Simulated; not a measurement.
System: YTl.

Input

```
crystal:
  lattice:
    - [3.751, 0.0, 0.0]
    - [0.0, 3.751, 0.0]
    - [0.0, 0.0, 3.751]
  atoms:
    - { symbol: "Y", position: [0.5, 0.5, 0.5] }
    - { symbol: Tl, position: [0.0, 0.0, 0.0] }
kpoints:
  mp_grid: { grid: [12, 12, 12] }
scf:
  occupations: { method: fermi_dirac, width: 0.05 }
hamiltonian:
  xc: r2scan
  pseudopotentials: { kind: paw }
relax:
  f_tol: 0.002
  max_steps: 80
  cell: {}
output:
  forces: true
  stress: true
  write_density: true
  write_potential: true
  elf: true
  volumetric_format: npy
```

Launched as:

```sh
dft run input.yaml --threads 1 --pin off --max-ram 2560MiB --backend cpu --events-out ev --progress --plain --runs-dir out
```

Below, planes, directions and counts refer to the conventional cell (a = 3.78 Å, b = 3.78 Å, c = 3.78 Å, α = 90.00°, β = 90.00°, γ = 90.00°).

The fields are those of the run's last geometry, not of the input's.

Space group Pm-3m.

Method: DFT, r2SCAN, PAW with the program's default frozen-core files, scalar-relativistic; relaxation of cell and atoms.

What will maps of the valence pseudo-density and electron localisation function show?

Y–Tl (3.28 Å): ρ is about 0.14 e/Å³ halfway; the ELF is about 0.25 at the midpoint and 0.10 at its lowest between the atoms: no shared electron pair shows on this line.

Does the calculation give a band gap?

It is gapless in this calculation (a metal or semimetal).

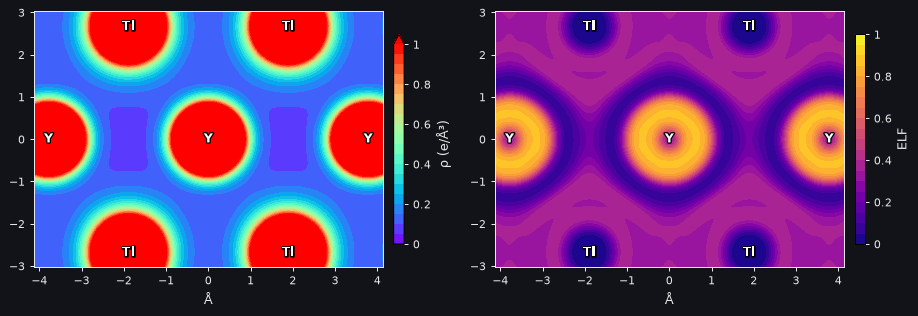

Computed valence pseudo-density and electron localisation function on the (101̄) plane of the conventional cell, in this order. 

In a PAW calculation such maps are meaningful between the atoms, not at the nuclei.

The r2SCAN relaxation behind this (2 atoms in its input) needed 35 s of wall time on one thread of Arm Neoverse V2, with a peak memory of 0.51 GiB. The host was shared, so the time is rough. The program was a development build.
